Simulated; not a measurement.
## Single-point calculation of CHBBr (charge −1)

System: CHBBr, charge −1, SMILES [CH-]=BBr.
Method: RHF-CCSD(T), frozen core/def2-TZVPPD.

The geometry is a minimum found at another level. The geometry comes from this level: PBE0-D4/def2-TZVPD.

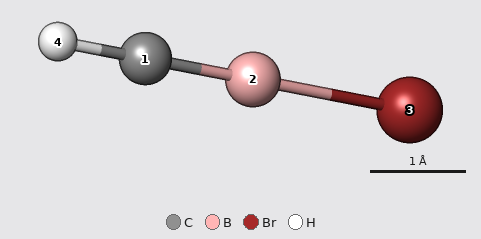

The input geometry (ball-and-stick view, seen at a tilt; atoms are numbered from 1 in the order of the input). Bond lengths as drawn: B–Br 1.91 Å, B–C 1.31 Å and C–H 1.07 Å.

Input file:
```yaml
crystal:
  periodic: [false, false, false]
  atoms:
    - {symbol: C, position_ang: [-0.445663, 0.568313, -0.480731]}
    - {symbol: B, position_ang: [0.228824, -0.291683, 0.247196]}
    - {symbol: Br, position_ang: [1.211670, -1.545262, 1.308105]}
    - {symbol: H, position_ang: [-0.994831, 1.268622, -1.074570]}
basis:
  gaussian: {orbitals: "def2-TZVPPD.json"}
total_charge: -1
correlation: {method: ccsd_t}
```

Hardware: 2 threads of Intel Xeon @ 2.90GHz, 11 GiB of memory available, shared host.

Run as:
```bash
dft run in.yaml --threads 2 --pin off --events-out ev --progress --plain --max-ram 4352MiB
```

Log:
```
Functional definition: HF
  name "HF"
  cite "Fock, Z. Phys. 61, 126 (1930) doi:10.1007/BF01340294"
  parent pbe
  exchange = exact_x
  correlation = 0
906 factors; integrals over basis functions are off by at most 5.4e-4 eV
mean field evaluation 1: about -71712.7097 eV, gradient 3.4e1 eV
mean field evaluation 2: about -71712.7869 eV, gradient 3.4e1 eV
mean field evaluation 4: about -71716.3154 eV, gradient 3.1e0 eV
mean field evaluation 8: about -71716.3755 eV, gradient 3.4e-1 eV
mean field evaluation 16: about -71712.7098 eV, gradient 3.4e1 eV
mean field -71716.37605576 eV, -2635.5282089436 hartree, gradient 2.1e-6 eV, S^2 0.000000; 0 other end points of the search recorded, 0 dependent functions left out
11 core orbitals not correlated: weight in the atoms' cores, before any rotation towards them, 1.000 or more for the frozen orbitals, at most 0.000 for the correlated occupied ones
reference -71716.37605576 eV, -2635.5282089436 hartree; 13, 13 occupied and 124, 124 virtual orbitals, 906 factors
second order -15.01345467 eV of doubles, -0.00000000 eV of singles
cycle   1  -14.81158924 eV  change    2.0e-1 eV  update   8.9e-2
cycle   2  -15.19583707 eV  change   -3.8e-1 eV  update   2.7e-2
cycle   3  -15.26816572 eV  change   -7.2e-2 eV  update   1.3e-2
cycle   4  -15.26106326 eV  change    7.1e-3 eV  update   3.9e-3
cycle   5  -15.26307133 eV  change   -2.0e-3 eV  update   1.7e-3
cycle   6  -15.26367756 eV  change   -6.1e-4 eV  update   4.7e-4
cycle   7  -15.26362345 eV  change    5.4e-5 eV  update   2.2e-4
cycle   8  -15.26357879 eV  change    4.5e-5 eV  update   7.4e-5
cycle   9  -15.26359812 eV  change   -1.9e-5 eV  update   3.1e-5
perturbative correction -0.74189188 eV, -0.0272640238 hartree
Total energy: -71732.38154576 eV, -2636.1163998522 hartree
```

Key numbers:

| quantity | value |
| --- | --- |
| outcome | converged |
| total energy | −71732.3815 eV |
| mean-field energy | −71716.3761 eV |
| CCSD correlation | −15.2636 eV |
| (T) correction | −0.7419 eV |
| T1 diagnostic | 0.010 |
| SCF solution under orbital rotations | stable |
| wall time | 18 s (CPU time 34 s) |
| peak memory | 0.97 GiB |
